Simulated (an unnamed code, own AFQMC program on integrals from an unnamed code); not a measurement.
**WB (quartet): quantum Monte Carlo beside coupled cluster at distance W1–B2 = 3.690 Å, def2-SVP**

Aim: compute WB (quartet) with auxiliary-field quantum Monte Carlo on the same integrals as coupled cluster, and set the energies side by side.

Program: unnamed code, Gaussian basis, and an in-house AFQMC program on its integrals; all values are calculated. Level of theory: def2-SVP, frozen cores. These are calculated values, not measurements.

To be run: PBE (unrestricted); r2SCAN (unrestricted); PBE0 (unrestricted); B3LYP (unrestricted); wB97M-V (unrestricted); B2PLYP (unrestricted); CCSD(T) on UHF; CCSDT(Q) on UHF; Phaseless AFQMC, CISD trial on UHF; Phaseless AFQMC, single-determinant trial on UHF.

1 further run of the same task is left out (it didn't finish).

## (1) The system

The geometry derives from a PBE0/def2-TZVP stationary point (not a proven minimum). One bond is set to the value named and the two fragments are kept rigid. No spin-orbit coupling is included. Elements past krypton take def2 core potentials.

2 atoms, charge 0, spin multiplicity 4.

Atoms are counted from 1 here; the program's logs count them from 0.

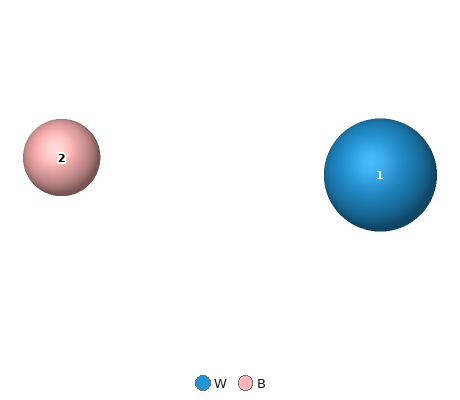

The geometry (tungsten blue, boron pink); atoms are numbered from 1 in the order of the file.

## (2) PBE (unrestricted)

Contents of in.yaml:

```yaml
crystal:
  periodic: [false, false, false]
  atoms:
    - {symbol: W, position_ang: [0.000000, 0.000000, 0.000000]}
    - {symbol: B, position_ang: [0.000000, 0.000000, 3.690000]}
basis:
  gaussian: {orbitals: def2-SVP}
magnetization: {spin_polarized: true, initial_magnetization: 3}
hamiltonian: {xc: {name: PBE}}
output: {orbitals: {seedname: orbitals}}
```

Started as:

```sh
$ dft run in.yaml --threads 1 --pin off --events-out ev --progress --plain --max-ram 1382MiB
```

The log of the run (excerpt; [...] marks lines left out):

```text
Functional definition: PBE
  name "PBE"
  cite "Perdew, Burke & Ernzerhof, Phys. Rev. Lett. 77, 3865 (1996) doi:10.1103/PhysRevLett.77.3865"
  parent pbe
[...]
461 factors; their error is unknown
[...]
mean field -2490.91843564 eV, -91.5395641045 hartree, gradient 9.9e-6 eV, S^2 5.054657; 35 other end points of the search recorded, 0 dependent functions left out
reference -2490.91846838 eV, -91.5395653076 hartree; 11, 8 occupied and 35, 38 virtual orbitals, 461 factors
Total energy: -2490.91846838 eV, -91.5395653076 hartree
```

It took 34 s on 1 thread of Intel Xeon Platinum 8488C (Sapphire Rapids), shared host.

From the report: ⟨S²⟩ of the determinant 5.055 (pure quartet: 3.75). The determinant is far from a pure spin state, so its energy mixes those of several spin states (harmless only where they are near-degenerate, as at dissociation).

## (3) r2SCAN (unrestricted)

Edit in.yaml of step 2 so:

```diff
@@ -8,3 +8,2 @@
 magnetization: {spin_polarized: true, initial_magnetization: 3}
-hamiltonian: {xc: {name: PBE}}
-output: {orbitals: {seedname: orbitals}}
+hamiltonian: {xc: {name: r2SCAN}}
```

Same command.

The log of the run (excerpt; [...] marks lines left out):

```text
Functional definition: r2SCAN
  name "r2SCAN"
  cite "Furness, Kaplan, Ning, Perdew & Sun, J. Phys. Chem. Lett. 11, 8208 (2020) doi:10.1021/acs.jpclett.0c02405"
  cite "Furness, Kaplan, Ning, Perdew & Sun, J. Phys. Chem. Lett. 11, 9248 (2020) doi:10.1021/acs.jpclett.0c03077"
  parent r2scan
[...]
461 factors; their error is unknown
[...]
mean field -2491.75747886 eV, -91.5703983744 hartree, gradient 1.7e-6 eV, S^2 5.424960; 34 other end points of the search recorded, 0 dependent functions left out
reference -2491.75749613 eV, -91.5703990089 hartree; 11, 8 occupied and 35, 38 virtual orbitals, 461 factors
Total energy: -2491.75749613 eV, -91.5703990089 hartree
```

It took 1.9 min on 1 thread of Intel Xeon Platinum 8488C (Sapphire Rapids), shared host.

From the report: ⟨S²⟩ of the determinant 5.425 (pure quartet: 3.75). The determinant is far from a pure spin state, so its energy mixes those of several spin states (harmless only where they are near-degenerate, as at dissociation).

## (4) PBE0 (unrestricted)

Edit in.yaml of step 3 so:

```diff
@@ -8,2 +8,3 @@
 magnetization: {spin_polarized: true, initial_magnetization: 3}
-hamiltonian: {xc: {name: r2SCAN}}
+hamiltonian: {xc: {name: PBE0}}
+output: {orbitals: {seedname: orbitals}}
```

Launched as before.

The log of the run (excerpt; [...] marks lines left out):

```text
Functional definition: PBE0
  name "PBE0"
  cite "Adamo & Barone, J. Chem. Phys. 110, 6158 (1999) doi:10.1063/1.478522"
  cite "Perdew, Burke & Ernzerhof, Phys. Rev. Lett. 77, 3865 (1996) doi:10.1103/PhysRevLett.77.3865"
  parent pbe
[...]
461 factors; integrals over basis functions are off by at most 4.6e-4 eV
[...]
mean field -2489.92698616 eV, -91.5031290083 hartree, gradient 2.9e-6 eV, S^2 5.196386; 15 other end points of the search recorded, 0 dependent functions left out
reference -2489.92701099 eV, -91.5031299206 hartree; 11, 8 occupied and 35, 38 virtual orbitals, 461 factors
Total energy: -2489.92701099 eV, -91.5031299206 hartree
```

Wall time 58 s (1 thread of Intel Xeon Platinum 8488C (Sapphire Rapids), shared host).

From the report: ⟨S²⟩ of the determinant 5.196 (pure quartet: 3.75). The determinant is far from a pure spin state, so its energy mixes those of several spin states (harmless only where they are near-degenerate, as at dissociation).

## (5) B3LYP (unrestricted)

Edit in.yaml of step 4 so:

```diff
@@ -8,3 +8,2 @@
 magnetization: {spin_polarized: true, initial_magnetization: 3}
-hamiltonian: {xc: {name: PBE0}}
-output: {orbitals: {seedname: orbitals}}
+hamiltonian: {xc: {name: B3LYP}}
```

The command is unchanged.

The log of the run (excerpt; [...] marks lines left out):

```text
Functional definition: B3LYP
  name "B3LYP"
  cite "Stephens, Devlin, Chabalowski & Frisch, J. Phys. Chem. 98, 11623 (1994) doi:10.1021/j100096a001"
  cite "Becke, Phys. Rev. A 38, 3098 (1988) doi:10.1103/PhysRevA.38.3098"
  cite "Lee, Yang & Parr, Phys. Rev. B 37, 785 (1988) doi:10.1103/PhysRevB.37.785"
  cite "Vosko, Wilk & Nusair, Can. J. Phys. 58, 1200 (1980) doi:10.1139/p80-159"
[...]
461 factors; integrals over basis functions are off by at most 4.6e-4 eV
[...]
mean field -2492.07376860 eV, -91.5820218078 hartree, gradient 3.4e-6 eV, S^2 4.927738; 16 other end points of the search recorded, 0 dependent functions left out
reference -2492.07396556 eV, -91.5820290459 hartree; 11, 8 occupied and 35, 38 virtual orbitals, 461 factors
Total energy: -2492.07396556 eV, -91.5820290459 hartree
```

Run time: 24 s. Hardware: 1 thread of Intel Xeon Platinum 8488C (Sapphire Rapids), shared host.

From the report: ⟨S²⟩ of the determinant 4.928 (pure quartet: 3.75). The determinant is far from a pure spin state, so its energy mixes those of several spin states (harmless only where they are near-degenerate, as at dissociation).

## (6) wB97M-V (unrestricted)

Edit in.yaml of step 5 so:

```diff
@@ -8,2 +8,3 @@
 magnetization: {spin_polarized: true, initial_magnetization: 3}
-hamiltonian: {xc: {name: B3LYP}}
+hamiltonian: {xc: {name: wB97M-V}}
+output: {orbitals: {seedname: orbitals}}
```

Launched as before.

The log of the run (excerpt; [...] marks lines left out):

```text
Functional definition: wB97M-V
  name "wB97M-V"
  cite "Mardirossian & Head-Gordon, J. Chem. Phys. 144, 214110 (2016) doi:10.1063/1.4952647"
  cite "Becke, J. Chem. Phys. 107, 8554 (1997) doi:10.1063/1.475007"
  cite "Vydrov & Van Voorhis, J. Chem. Phys. 133, 244103 (2010) doi:10.1063/1.3521275"
  # Of w^i u^j: cxij and so on, Table III.
[...]
  gx(w, u) = 1 - cx + cx01*u + cx10*w
  gss(w, u) = css00 + css04*u^4 + css10*w + css20*w^2 + css43*w^4*u^3
  gos(w, u) = cos00 + cos10*w + (cos20 + cos21*u)*w^2 + (cos60 + cos61*u)*w^6
[...]
      + integral(e_c_pw_mod_opposite_spin*gos(b97_w_opposite, b97_u_opposite)) + vv10(b, c)
461 factors; integrals over basis functions are off by at most 4.6e-4 eV
123 factors; integrals over basis functions are off by at most 7.8e-4 eV
[...]
mean field -2488.56548824 eV, -91.4530948825 hartree, gradient 2.8e-6 eV, S^2 4.828428; 12 other end points of the search recorded, 0 dependent functions left out
reference -2488.56552538 eV, -91.4530962476 hartree; 11, 8 occupied and 35, 38 virtual orbitals, 461 factors
Total energy: -2488.56552538 eV, -91.4530962476 hartree
```

It took 94 s on 1 thread of Intel Xeon Platinum 8488C (Sapphire Rapids), shared host; peak memory 0.25 GiB.

From the report: ⟨S²⟩ of the determinant 4.828 (pure quartet: 3.75). The determinant is far from a pure spin state, so its energy mixes those of several spin states (harmless only where they are near-degenerate, as at dissociation).

## (7) B2PLYP (unrestricted)

Edit in.yaml of step 6 so:

```diff
@@ -8,3 +8,3 @@
 magnetization: {spin_polarized: true, initial_magnetization: 3}
-hamiltonian: {xc: {name: wB97M-V}}
-output: {orbitals: {seedname: orbitals}}
+hamiltonian: {xc: {name: B2PLYP}}
+correlation: {electrons: outside_noble_gas}
```

Same command.

The log of the run (excerpt; [...] marks lines left out):

```text
Functional definition: B2PLYP
  name "B2PLYP"
  cite "Grimme, J. Chem. Phys. 124, 034108 (2006) doi:10.1063/1.2148954"
  cite "Becke, Phys. Rev. A 38, 3098 (1988) doi:10.1103/PhysRevA.38.3098"
  cite "Lee, Yang & Parr, Phys. Rev. B 37, 785 (1988) doi:10.1103/PhysRevB.37.785"
[...]
461 factors; integrals over basis functions are off by at most 4.6e-4 eV
[...]
mean field -2483.91783542 eV, -91.2822967919 hartree, gradient 1.9e-6 eV, S^2 4.985502; 15 other end points of the search recorded, 0 dependent functions left out
5 core orbitals not correlated: weight in the atoms' cores, before any rotation towards them, 1.000 or more for the frozen orbitals, at most 0.000 for the correlated occupied ones
reference -2483.91795860 eV, -91.2823013184 hartree; 6, 3 occupied and 35, 38 virtual orbitals, 461 factors
second order -3.62559224 eV of doubles, -0.00000000 eV of singles
Total energy: -2484.89686850 eV, -91.3182755939 hartree
```

It took 48 s on 1 thread of Intel Xeon Platinum 8488C (Sapphire Rapids), shared host.

From the report: ⟨S²⟩ of the determinant 4.986 (pure quartet: 3.75). The determinant is far from a pure spin state, so its energy mixes those of several spin states (harmless only where they are near-degenerate, as at dissociation).

## (8) CCSD(T) on UHF

Edit in.yaml of step 7 so:

```diff
@@ -8,3 +8,2 @@
 magnetization: {spin_polarized: true, initial_magnetization: 3}
-hamiltonian: {xc: {name: B2PLYP}}
-correlation: {electrons: outside_noble_gas}
+correlation: {method: ccsd_t, electrons: outside_noble_gas, hamiltonian_folder: ham}
```

Same command.

The log of the run (excerpt; [...] marks lines left out):

```text
Functional definition: HF
  name "HF"
  cite "Fock, Z. Phys. 61, 126 (1930) doi:10.1007/BF01340294"
  parent pbe
[...]
461 factors; integrals over basis functions are off by at most 4.6e-4 eV
[...]
mean field -2471.25334413 eV, -90.8168853211 hartree, gradient 1.2e-6 eV, S^2 5.111113; 41 other end points of the search recorded, 0 dependent functions left out
determinant -2471.25334413 eV, -90.8168853211 hartree, with singles and doubles -2474.94293560 eV, -90.9524753068 hartree
determinant -2471.20523730 eV, -90.8151174276 hartree, with singles and doubles -2474.92415582 eV, -90.9517851626 hartree
determinant -2471.20290239 eV, -90.8150316213 hartree, with singles and doubles -2474.92020585 eV, -90.9516400038 hartree
determinant -2471.14478493 eV, -90.8128958441 hartree, with singles and doubles -2474.89630483 eV, -90.9507616576 hartree
[...]
determinant -2471.13474952 eV, -90.8125270495 hartree, with singles and doubles -2474.89024444 eV, -90.9505389424 hartree
determinant -2471.13302428 eV, -90.8124636481 hartree, with singles and doubles -2474.85187538 eV, -90.9491289053 hartree
determinant -2471.08523307 eV, -90.8107073537 hartree, with singles and doubles -2474.87320136 eV, -90.9499126208 hartree
determinant -2471.06028460 eV, -90.8097905141 hartree, with singles and doubles -2474.83615300 eV, -90.9485511185 hartree
5 core orbitals not correlated: weight in the atoms' cores, before any rotation towards them, 1.000 or more for the frozen orbitals, at most 0.000 for the correlated occupied ones
reference -2471.25334413 eV, -90.8168853211 hartree; 6, 3 occupied and 35, 38 virtual orbitals, 461 factors
second order -2.77628841 eV of doubles, -0.00000000 eV of singles
cycle   1  -3.71109098 eV  change   -3.1e-9 eV  update   6.3e-6
perturbative correction -0.12954609 eV, -0.0047607309 hartree
Total energy: -2475.09398120 eV, -90.9580261301 hartree
```

Wall time 45 s (1 thread of Intel Xeon Platinum 8488C (Sapphire Rapids), shared host).

From the report: ⟨S²⟩ of the determinant 5.111 (pure quartet: 3.75); correlation -3.8406 eV; T1 0.034; largest double amplitude 0.10. The determinant is far from a pure spin state, so its energy mixes those of several spin states (harmless only where they are near-degenerate, as at dissociation).

This run also writes the integrals to the folder ham.

(Part 1 of 2 ends here.)
